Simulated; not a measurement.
# CoPd: which moments are parallel?

CoPd in the trigonal space group R3̄m. Collinear spins, PBEsol. Red arrows stand for moments up, blue ones for moments down; the arrows' direction in space is only a way to draw them. Other atoms are drawn small. Thin lines mark a cell that repeats in the calculation.

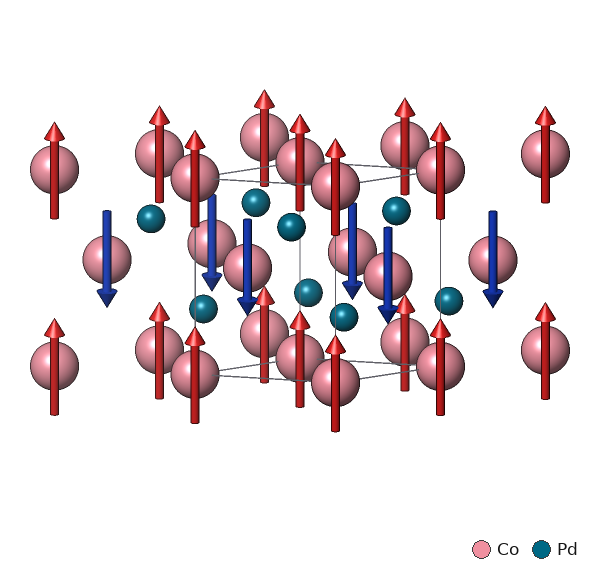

The Co atoms carry 1.74 μB each, as the program attributes them to the atoms. Counted once each, as many moments point up as down, so the order is antiferromagnetic; the picture shows some atoms more than once. Seen from any one Co atom, of the 6 Co at 2.69 Å, 2 are parallel and 4 antiparallel; of the 6 Co at 4.57 Å, 4 are parallel and 2 antiparallel; of the 6 Co at 4.66 Å, 2 are parallel and 4 antiparallel. One run doesn't tell whether another order has a lower energy.

Run time: 2.9 min on 2 threads of Arm Neoverse V2, shared host (SCF, PBEsol, spin-polarised, CoPd, 4 atoms, k-mesh 20×20×10, cutoff 420 eV).
